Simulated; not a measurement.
# SiGeNH+ (quartet): correlated methods under varied settings

What do other methods and options give for SiGeNH+ (quartet) at this geometry, and how long do they take?

Method: the settings change from run to run; program: unnamed code, Gaussian basis.

34 further runs of the same task are left out: 1 for a known fault of the program, 14 that didn't finish, 19 set aside as unsound or not needed. Runs told in other sessions of the task aren't counted.

## 1. What is computed

The geometry is a PBE0/def2-TZVP stationary point (not a proven minimum) of the parent state, kept for this charge and spin. No spin-orbit coupling is included. The filled d shell of Ge may be among the frozen orbitals whatever the setting's name suggests.

4 atoms, charge 1, spin multiplicity 4.

Atoms are counted from 1 here; the program's logs count them from 0.

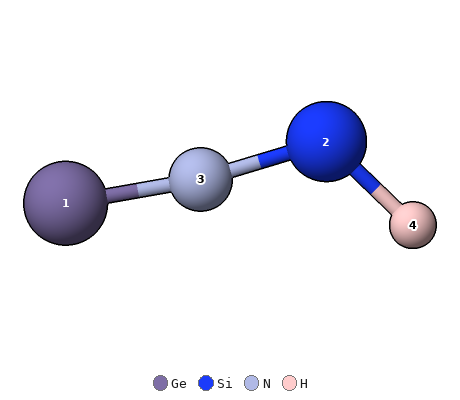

The structure; germanium purple, silicon blue, nitrogen light blue, hydrogen pink; atoms are numbered from 1 in the order of the file.

## 2. HF (UHF)/cc-pVDZ

Contents of in.yaml:

```yaml
crystal:
  periodic: [false, false, false]
  atoms:
    - {symbol: Ge, position_ang: [-0.000006, 0.261120, 2.312170]}
    - {symbol: Si, position_ang: [-0.000010, 0.377396, -1.032021]}
    - {symbol: N, position_ang: [0.000040, 0.221404, 0.601446]}
    - {symbol: H, position_ang: [-0.000024, -0.859920, -1.881595]}
basis:
  gaussian: {orbitals: cc-pVDZ}
total_charge: 1
magnetization: {spin_polarized: true, initial_magnetization: 3}
hamiltonian: {xc: hf}
scf: {lower_state_search: light}
output: {orbitals: {seedname: orbitals}}
```

On the command line:

```console
$ dft run in.yaml --threads 1 --pin off --events-out ev --progress --plain --max-ram 2393MiB
```

The program printed:

```text
Functional definition: HF
  name "HF"
  cite "Fock, Z. Phys. 61, 126 (1930) doi:10.1007/BF01340294"
  parent pbe
  exchange = exact_x
  correlation = 0
692 factors; integrals over basis functions are off by at most 1.3e-3 eV
mean field evaluation 1: about -65809.0813 eV, gradient 4.6e1 eV
mean field evaluation 2: about -65809.0881 eV, gradient 4.6e1 eV
mean field evaluation 4: about -65820.3690 eV, gradient 5.4e0 eV
mean field evaluation 8: about -65821.4457 eV, gradient 6.7e-1 eV
mean field evaluation 16: about -65821.5091 eV, gradient 4.8e-2 eV
mean field evaluation 32: about -65821.5005 eV, gradient 1.5e-1 eV
mean field evaluation 64: about -65821.1919 eV, gradient 2.3e0 eV
mean field evaluation 96: about -65821.4641 eV, gradient 3.4e-1 eV
mean field evaluation 128: about -65820.6074 eV, gradient 3.7e0 eV
mean field evaluation 160: about -65821.8597 eV, gradient 1.6e0 eV
mean field evaluation 192: about -65821.9366 eV, gradient 1.5e-1 eV
mean field evaluation 224: about -65818.3182 eV, gradient 3.0e0 eV
mean field evaluation 256: about -65819.1744 eV, gradient 2.3e1 eV
mean field evaluation 288: about -65819.4286 eV, gradient 1.0e1 eV
mean field evaluation 320: about -65815.8907 eV, gradient 3.3e0 eV
mean field evaluation 352: about -65815.6450 eV, gradient 2.0e1 eV
mean field evaluation 384: about -65817.7088 eV, gradient 9.4e0 eV
mean field evaluation 416: about -65821.8636 eV, gradient 1.1e-1 eV
mean field evaluation 448: about -65821.5497 eV, gradient 2.0e0 eV
mean field evaluation 480: about -65819.5221 eV, gradient 8.9e0 eV
mean field evaluation 512: about -65821.6453 eV, gradient 1.1e0 eV
mean field evaluation 544: about -65819.4411 eV, gradient 1.1e1 eV
mean field evaluation 576: about -65821.5094 eV, gradient 7.3e-3 eV
mean field evaluation 608: about -65821.3358 eV, gradient 3.3e0 eV
mean field -65821.94124436 eV, -2418.9117250160 hartree, gradient 8.5e-6 eV, S^2 3.795002; 8 other end points of the search recorded, 0 dependent functions left out
reference -65821.94124436 eV, -2418.9117250160 hartree; 28, 25 occupied and 36, 39 virtual orbitals, 692 factors
Total energy: -65821.94124436 eV, -2418.9117250160 hartree
```

It took 19 s on 1 thread of Arm Neoverse V1, shared host.

From the report: ⟨S²⟩ of the determinant 3.795 (pure quartet: 3.75).

## 3. MP2 on UHF/cc-pVDZ

in.yaml, as its differences from that of step 2:

```diff
@@ -11,4 +11,2 @@
 magnetization: {spin_polarized: true, initial_magnetization: 3}
-hamiltonian: {xc: hf}
-scf: {lower_state_search: light}
-output: {orbitals: {seedname: orbitals}}
+correlation: {method: mp2, electrons: valence}
```

Launched as before.

The program printed:

```text
Functional definition: HF
  name "HF"
  cite "Fock, Z. Phys. 61, 126 (1930) doi:10.1007/BF01340294"
  parent pbe
  exchange = exact_x
  correlation = 0
692 factors; integrals over basis functions are off by at most 1.3e-3 eV
mean field evaluation 1: about -65809.0813 eV, gradient 4.6e1 eV
mean field evaluation 2: about -65809.0881 eV, gradient 4.6e1 eV
mean field evaluation 4: about -65820.3690 eV, gradient 5.4e0 eV
mean field evaluation 8: about -65821.4457 eV, gradient 6.7e-1 eV
mean field evaluation 16: about -65821.5091 eV, gradient 4.8e-2 eV
mean field evaluation 32: about -65821.4373 eV, gradient 1.9e0 eV
mean field evaluation 64: about -65821.9412 eV, gradient 2.6e-6 eV
mean field evaluation 96: about -65821.9401 eV, gradient 1.2e-1 eV
mean field evaluation 128: about -65821.5051 eV, gradient 3.0e0 eV
mean field evaluation 160: about -65821.9377 eV, gradient 6.4e-2 eV
mean field evaluation 192: about -65821.8643 eV, gradient 4.3e-3 eV
mean field -65821.94124436 eV, -2418.9117250160 hartree, gradient 2.6e-6 eV, S^2 3.795002; 23 other end points of the search recorded, 0 dependent functions left out
15 core orbitals not correlated: weight in the atoms' cores, before any rotation towards them, 1.000 or more for the frozen orbitals, at most 0.000 for the correlated occupied ones
reference -65821.94124436 eV, -2418.9117250160 hartree; 13, 10 occupied and 36, 39 virtual orbitals, 692 factors
second order -7.02643985 eV of doubles, -0.00000000 eV of singles
Total energy: -65828.96768421 eV, -2419.1699419178 hartree
```

Wall time 18 s (1 thread of Arm Neoverse V1, shared host).

From the report: ⟨S²⟩ of the determinant 3.795 (pure quartet: 3.75).

## 4. MP2 on ROHF/6-31G

in.yaml, as its differences from that of step 3:

```diff
@@ -8,5 +8,6 @@
 basis:
-  gaussian: {orbitals: cc-pVDZ}
+  gaussian: {orbitals: 6-31G}
 total_charge: 1
-magnetization: {spin_polarized: true, initial_magnetization: 3}
-correlation: {method: mp2, electrons: valence}
+magnetization: {spin_polarized: false, initial_magnetization: 3}
+correlation: {method: mp2, electrons: outside_noble_gas}
+output: {forces: true}
```

Launched as before.

The program printed:

```text
Functional definition: HF
  name "HF"
  cite "Fock, Z. Phys. 61, 126 (1930) doi:10.1007/BF01340294"
  parent pbe
  exchange = exact_x
  correlation = 0
559 factors; integrals over basis functions are off by at most 2.0e-4 eV
mean field evaluation 1: about -65799.1959 eV, gradient 6.1e1 eV
mean field evaluation 2: about -65799.3255 eV, gradient 6.1e1 eV
mean field evaluation 4: about -65809.8933 eV, gradient 1.0e1 eV
mean field evaluation 8: about -65811.0284 eV, gradient 1.6e0 eV
mean field evaluation 16: about -65811.1561 eV, gradient 6.5e-2 eV
mean field evaluation 32: about -65806.4636 eV, gradient 1.5e1 eV
mean field evaluation 64: about -65811.8227 eV, gradient 3.3e-2 eV
mean field evaluation 96: about -65811.8153 eV, gradient 2.3e-1 eV
mean field evaluation 128: about -65807.5791 eV, gradient 5.9e0 eV
mean field evaluation 160: about -65811.4364 eV, gradient 1.4e0 eV
mean field evaluation 192: about -65811.8224 eV, gradient 3.3e-2 eV
mean field evaluation 224: about -65811.8206 eV, gradient 1.9e-1 eV
mean field -65811.82280032 eV, -2418.5398790559 hartree, gradient 1.2e-6 eV, S^2 3.750000; 15 other end points of the search recorded, 0 dependent functions left out
mean field evaluation 256: about -65799.1029 eV, gradient 4.6e1 eV
mean field evaluation 288: about -65809.9014 eV, gradient 7.6e0 eV
mean field evaluation 320: about -65811.7279 eV, gradient 3.4e0 eV
mean field evaluation 352: about -65811.7953 eV, gradient 8.4e-3 eV
mean field evaluation 384: about -65803.7003 eV, gradient 1.4e1 eV
mean field evaluation 416: about -65807.6943 eV, gradient 1.0e1 eV
mean field evaluation 448: about -65811.8526 eV, gradient 2.5e-1 eV
mean field evaluation 480: about -65810.5919 eV, gradient 4.4e-3 eV
20 core orbitals not correlated: weight in the atoms' cores, before any rotation towards them, 0.995 or more for the frozen orbitals, at most 0.007 for the correlated occupied ones
reference -65811.82280032 eV, -2418.5398790559 hartree; 8, 5 occupied and 25, 28 virtual orbitals, 559 factors
second order -4.00574646 eV of doubles, -0.03530310 eV of singles
the calculation of the forces begins
mean field evaluation 512: about -65811.6638 eV, gradient 6.3e-1 eV
Total energy: -65815.86384988 eV, -2418.6883848882 hartree
Atom 0 at    -0.000006     0.261120     2.312170 Å, force    -0.000031    -0.034327     4.254265 eV/Å
Atom 1 at    -0.000010     0.377396    -1.032021 Å, force    -0.000129     0.973188    -6.781123 eV/Å
Atom 2 at     0.000040     0.221404     0.601446 Å, force     0.000146    -0.754291     2.248256 eV/Å
Atom 3 at    -0.000024    -0.859920    -1.881595 Å, force     0.000013    -0.184570     0.278601 eV/Å
Dipole moment:    -0.000023    -0.007767    -0.131126 e Å
```

Wall time 15 s (1 thread of Arm Neoverse V1, shared host).

## 5. CCSD on ROHF/def2-SVP

in.yaml, as its differences from that of step 4:

```diff
@@ -8,6 +8,5 @@
 basis:
-  gaussian: {orbitals: 6-31G}
+  gaussian: {orbitals: def2-SVP}
 total_charge: 1
 magnetization: {spin_polarized: false, initial_magnetization: 3}
-correlation: {method: mp2, electrons: outside_noble_gas}
-output: {forces: true}
+correlation: {method: ccsd, electrons: outside_noble_gas}
```

Launched as before.

The program printed:

```text
Functional definition: HF
  name "HF"
  cite "Fock, Z. Phys. 61, 126 (1930) doi:10.1007/BF01340294"
  parent pbe
  exchange = exact_x
  correlation = 0
674 factors; integrals over basis functions are off by at most 1.2e-3 eV
mean field evaluation 1: about -65799.4931 eV, gradient 6.0e1 eV
mean field evaluation 2: about -65799.4947 eV, gradient 6.0e1 eV
mean field evaluation 4: about -65809.7445 eV, gradient 1.2e1 eV
mean field evaluation 8: about -65811.3119 eV, gradient 1.5e0 eV
mean field evaluation 16: about -65799.4943 eV, gradient 6.0e1 eV
mean field evaluation 32: about -65811.3255 eV, gradient 7.2e-1 eV
mean field evaluation 64: about -65811.7155 eV, gradient 2.4e0 eV
mean field evaluation 96: about -65807.6513 eV, gradient 6.0e0 eV
mean field evaluation 128: about -65811.7391 eV, gradient 8.7e-2 eV
mean field evaluation 160: about -65811.7177 eV, gradient 5.7e-5 eV
mean field evaluation 192: about -65811.1697 eV, gradient 2.4e0 eV
mean field evaluation 224: about -65809.0835 eV, gradient 2.0e0 eV
mean field evaluation 256: about -65811.7177 eV, gradient 1.1e-2 eV
mean field evaluation 288: about -65810.6035 eV, gradient 1.8e-3 eV
mean field evaluation 320: about -65808.1899 eV, gradient 2.9e-3 eV
mean field evaluation 352: about -65808.0126 eV, gradient 2.5e0 eV
mean field evaluation 384: about -65811.7177 eV, gradient 1.5e-2 eV
mean field evaluation 416: about -65810.2186 eV, gradient 4.8e0 eV
mean field evaluation 448: about -65806.2993 eV, gradient 2.5e1 eV
mean field evaluation 480: about -65807.5425 eV, gradient 2.0e0 eV
mean field evaluation 512: about -65807.3805 eV, gradient 1.7e-2 eV
mean field evaluation 544: about -65808.0561 eV, gradient 3.7e0 eV
mean field evaluation 576: about -65804.9440 eV, gradient 2.3e0 eV
mean field evaluation 608: about -65807.2922 eV, gradient 4.6e-2 eV
mean field evaluation 640: about -65805.2010 eV, gradient 2.2e0 eV
mean field evaluation 672: about -65805.5887 eV, gradient 8.7e-4 eV
mean field evaluation 704: about -65807.8398 eV, gradient 5.0e0 eV
mean field evaluation 736: about -65811.2160 eV, gradient 4.6e-4 eV
mean field -65811.75655276 eV, -2418.5374445031 hartree, gradient 6.6e-6 eV, S^2 3.750000; 21 other end points of the search recorded, 0 dependent functions left out
mean field evaluation 768: about -65811.4612 eV, gradient 6.6e-1 eV
mean field evaluation 800: about -65811.8391 eV, gradient 1.1e-1 eV
mean field evaluation 832: about -65807.7852 eV, gradient 2.4e0 eV
mean field evaluation 864: about -65811.9118 eV, gradient 1.1e-1 eV
mean field evaluation 896: about -65810.8841 eV, gradient 1.4e-2 eV
mean field evaluation 928: about -65811.8892 eV, gradient 3.7e-1 eV
determinant -65811.75655276 eV, -2418.5374445031 hartree, with singles and doubles -65819.49602569 eV, -2418.8218648873 hartree
determinant -65811.71766091 eV, -2418.5360152541 hartree, with singles and doubles -65819.36692697 eV, -2418.8171205969 hartree
determinant -65811.33377911 eV, -2418.5219078580 hartree, with singles and doubles -65819.56854208 eV, -2418.8245298153 hartree
determinant -65811.21595749 eV, -2418.5175779934 hartree, with singles and doubles -65818.81407969 eV, -2418.7968038342 hartree
determinant -65811.00396855 eV, -2418.5097875436 hartree, with singles and doubles -65819.58586168 eV, -2418.8251662991 hartree
determinant -65810.99888374 eV, -2418.5096006803 hartree, with singles and doubles -65818.95283724 eV, -2418.8019030799 hartree
determinant -65810.60351579 eV, -2418.4950711761 hartree, with singles and doubles -65818.18740102 eV, -2418.7737738176 hartree
determinant -65811.75655276 eV, -2418.5374445031 hartree, with singles and doubles -65819.54706096 eV, -2418.8237403988 hartree
determinant -65811.71766091 eV, -2418.5360152541 hartree, with singles and doubles -65819.36983902 eV, -2418.8172276126 hartree
determinant -65811.33377911 eV, -2418.5219078580 hartree, with singles and doubles -65819.59311885 eV, -2418.8254329951 hartree
determinant -65811.00396855 eV, -2418.5097875436 hartree, with singles and doubles -65819.60307880 eV, -2418.8257990166 hartree
20 core orbitals not correlated: weight in the atoms' cores, before any rotation towards them, 0.998 or more for the frozen orbitals, at most 0.002 for the correlated occupied ones
reference -65811.33377911 eV, -2418.5219078580 hartree; 8, 5 occupied and 41, 44 virtual orbitals, 674 factors
second order -7.50125102 eV of doubles, -0.09046654 eV of singles
cycle   1  -8.25934291 eV  change   -3.2e-6 eV  update   4.1e-6
WARN: the results are in doubt because among natural orbitals full CI differs from the method by -0.083 eV
Total energy: -65819.59312202 eV, -2418.8254331116 hartree
In doubt: among natural orbitals full CI differs from the method by -0.083 eV
```

Run time: 50 s. Hardware: 1 thread of Arm Neoverse V1, shared host.

From the report: correlation -8.2593 eV; T1 0.070; largest double amplitude 0.06. The program marks this result as in doubt; its last lines say why.

## 6. BCCD(T) on UHF/cc-pVDZ

in.yaml, as its differences from that of step 5:

```diff
@@ -8,5 +8,6 @@
 basis:
-  gaussian: {orbitals: def2-SVP}
+  gaussian: {orbitals: cc-pVDZ}
 total_charge: 1
-magnetization: {spin_polarized: false, initial_magnetization: 3}
-correlation: {method: ccsd, electrons: outside_noble_gas}
+magnetization: {spin_polarized: true, initial_magnetization: 3}
+correlation: {method: bccd_t, electrons: outside_noble_gas}
+output: {forces: true}
```

Launched as before.

The program printed:

```text
Functional definition: HF
  name "HF"
  cite "Fock, Z. Phys. 61, 126 (1930) doi:10.1007/BF01340294"
  parent pbe
  exchange = exact_x
  correlation = 0
692 factors; integrals over basis functions are off by at most 1.3e-3 eV
mean field evaluation 1: about -65809.0813 eV, gradient 4.6e1 eV
mean field evaluation 2: about -65809.0881 eV, gradient 4.6e1 eV
mean field evaluation 4: about -65820.3690 eV, gradient 5.4e0 eV
mean field evaluation 8: about -65821.4457 eV, gradient 6.7e-1 eV
mean field evaluation 16: about -65821.5091 eV, gradient 4.8e-2 eV
mean field evaluation 32: about -65821.4959 eV, gradient 2.5e-1 eV
mean field evaluation 64: about -65821.4636 eV, gradient 4.1e-1 eV
mean field evaluation 96: about -65821.9412 eV, gradient 2.6e-6 eV
mean field evaluation 128: about -65821.9403 eV, gradient 1.1e-1 eV
mean field evaluation 160: about -65821.5070 eV, gradient 7.3e-1 eV
mean field evaluation 192: about -65821.9377 eV, gradient 6.4e-2 eV
mean field evaluation 224: about -65821.8643 eV, gradient 4.2e-3 eV
mean field evaluation 256: about -65820.5769 eV, gradient 3.8e0 eV
mean field evaluation 288: about -65821.8643 eV, gradient 6.1e-4 eV
mean field evaluation 320: about -65821.1701 eV, gradient 1.2e-1 eV
mean field evaluation 352: about -65821.5093 eV, gradient 2.1e-2 eV
mean field evaluation 384: about -65820.1340 eV, gradient 1.4e0 eV
mean field evaluation 416: about -65818.7906 eV, gradient 1.2e0 eV
mean field evaluation 448: about -65818.7296 eV, gradient 2.0e0 eV
mean field evaluation 480: about -65817.5204 eV, gradient 5.9e-2 eV
mean field evaluation 512: about -65819.4519 eV, gradient 1.7e1 eV
mean field evaluation 544: about -65821.9412 eV, gradient 3.3e-3 eV
mean field evaluation 576: about -65817.0036 eV, gradient 8.9e0 eV
mean field evaluation 608: about -65818.5618 eV, gradient 7.8e-3 eV
mean field evaluation 640: about -65817.8323 eV, gradient 6.9e-1 eV
mean field evaluation 672: about -65818.4312 eV, gradient 7.1e0 eV
mean field evaluation 704: about -65817.7519 eV, gradient 9.8e0 eV
mean field evaluation 736: about -65818.4412 eV, gradient 3.9e0 eV
mean field evaluation 768: about -65814.7558 eV, gradient 4.6e0 eV
mean field evaluation 800: about -65814.5980 eV, gradient 5.1e0 eV
mean field evaluation 832: about -65817.7088 eV, gradient 9.4e0 eV
mean field evaluation 864: about -65820.7373 eV, gradient 3.7e0 eV
mean field evaluation 896: about -65820.8998 eV, gradient 6.3e-1 eV
mean field evaluation 928: about -65821.9412 eV, gradient 1.6e-2 eV
mean field evaluation 960: about -65821.8432 eV, gradient 1.0e0 eV
mean field evaluation 992: about -65817.4887 eV, gradient 1.3e1 eV
mean field evaluation 1024: about -65818.5618 eV, gradient 1.8e-3 eV
mean field evaluation 1056: about -65821.8643 eV, gradient 6.3e-5 eV
mean field -65821.94124436 eV, -2418.9117250160 hartree, gradient 2.6e-6 eV, S^2 3.795002; 31 other end points of the search recorded, 0 dependent functions left out
determinant -65821.94124436 eV, -2418.9117250160 hartree, with singles and doubles -65829.58588172 eV, -2419.1926602574 hartree
determinant -65821.86425344 eV, -2418.9088956518 hartree, with singles and doubles -65829.44049725 eV, -2419.1873174767 hartree
determinant -65821.51607085 eV, -2418.8961001777 hartree, with singles and doubles -65828.87528766 eV, -2419.1665464072 hartree
determinant -65821.50935979 eV, -2418.8958535509 hartree, with singles and doubles -65829.62265797 eV, -2419.1940117594 hartree
determinant -65821.44011436 eV, -2418.8933088282 hartree, with singles and doubles -65829.65961631 eV, -2419.1953699535 hartree
determinant -65821.17081858 eV, -2418.8834123910 hartree, with singles and doubles -65829.02556751 eV, -2419.1720690897 hartree
determinant -65820.91230631 eV, -2418.8739122401 hartree, with singles and doubles -65828.25825410 eV, -2419.1438708422 hartree
determinant -65820.06576684 eV, -2418.8428024883 hartree, with singles and doubles -65827.74875429 eV, -2419.1251470696 hartree
determinant -65819.52998438 eV, -2418.8231128461 hartree, with singles and doubles -65827.94899402 eV, -2419.1325057437 hartree
determinant -65818.56176652 eV, -2418.7875314962 hartree, with singles and doubles -65826.14106788 eV, -2419.0660656835 hartree
determinant -65821.94124436 eV, -2418.9117250160 hartree, with singles and doubles -65829.64409428 eV, -2419.1947995294 hartree
determinant -65821.86425344 eV, -2418.9088956518 hartree, with singles and doubles -65829.44349494 eV, -2419.1874276398 hartree
determinant -65821.50935979 eV, -2418.8958535509 hartree, with singles and doubles -65829.64532057 eV, -2419.1948445947 hartree
determinant -65821.44011436 eV, -2418.8933088282 hartree, with singles and doubles -65829.66785699 eV, -2419.1956727927 hartree
20 core orbitals not correlated: weight in the atoms' cores, before any rotation towards them, 0.998 or more for the frozen orbitals, at most 0.002 for the correlated occupied ones
reference -65821.50935979 eV, -2418.8958535509 hartree; 8, 5 occupied and 36, 39 virtual orbitals, 692 factors
second order -7.51499292 eV of doubles, -0.00000000 eV of singles
cycle   1  -8.05527450 eV  change    8.1e-2 eV  update   4.1e-2
cycle   2  -8.10021613 eV  change   -4.5e-2 eV  update   1.5e-2
cycle   3  -8.09928701 eV  change    9.3e-4 eV  update   7.5e-3
cycle   4  -8.09228721 eV  change    7.0e-3 eV  update   5.0e-3
cycle   5  -8.09471542 eV  change   -2.4e-3 eV  update   4.0e-3
cycle   6  -8.09598749 eV  change   -1.3e-3 eV  update   3.0e-3
cycle   7  -8.09671793 eV  change   -7.3e-4 eV  update   2.6e-3
cycle   8  -8.09787642 eV  change   -1.2e-3 eV  update   2.2e-3
cycle   9  -8.09881948 eV  change   -9.4e-4 eV  update   1.8e-3
cycle  10  -8.09899681 eV  change   -1.8e-4 eV  update   1.2e-3
cycle  11  -8.09783900 eV  change    1.2e-3 eV  update   7.7e-4
cycle  12  -8.09680022 eV  change    1.0e-3 eV  update   3.6e-4
cycle  13  -8.09776680 eV  change   -9.7e-4 eV  update   2.2e-4
cycle  14  -8.09785677 eV  change   -9.0e-5 eV  update   1.5e-4
cycle  15  -8.09750275 eV  change    3.5e-4 eV  update   8.6e-5
cycle  16  -8.09742788 eV  change    7.5e-5 eV  update   5.3e-5
cycle  17  -8.09750527 eV  change   -7.7e-5 eV  update   3.5e-5
cycle  18  -8.09751055 eV  change   -5.3e-6 eV  update   2.2e-5
cycle  19  -8.09751018 eV  change    3.7e-7 eV  update   1.3e-5
cycle  20  -8.09752090 eV  change   -1.1e-5 eV  update   6.7e-6
cycle  21  -8.09751981 eV  change    1.1e-6 eV  update   3.8e-6
cycle  22  -8.09751918 eV  change    6.2e-7 eV  update   2.1e-6
cycle  23  -8.09751942 eV  change   -2.4e-7 eV  update   1.4e-6
cycle  24  -8.09751989 eV  change   -4.7e-7 eV  update   6.9e-7
cycle  25  -8.09751935 eV  change    5.4e-7 eV  update   4.1e-7
cycle  26  -8.09751943 eV  change   -7.6e-8 eV  update   2.8e-7
cycle  27  -8.09751943 eV  change   -1.7e-9 eV  update   1.5e-7
perturbative correction -0.49332030 eV, -0.0181291868 hartree
the calculation of the forces begins
Total energy: -65830.10019953 eV, -2419.2115610880 hartree
Atom 0 at    -0.000006     0.261120     2.312170 Å, force    -0.000020     0.364038     1.624711 eV/Å
Atom 1 at    -0.000010     0.377396    -1.032021 Å, force    -0.000075     1.076412    -1.682112 eV/Å
Atom 2 at     0.000040     0.221404     0.601446 Å, force     0.000059    -1.144237    -0.129536 eV/Å
Atom 3 at    -0.000024    -0.859920    -1.881595 Å, force     0.000036    -0.296212     0.186936 eV/Å
Dipole moment:    -0.000022    -0.065447    -0.287608 e Å
```

Run time: 71 s. Hardware: 1 thread of Arm Neoverse V1, shared host; peak memory 0.3 GiB.

From the report: ⟨S²⟩ of the determinant 3.858 (pure quartet: 3.75); correlation -8.5908 eV; largest double amplitude 0.06.

(Part 1 of 2 ends here.)
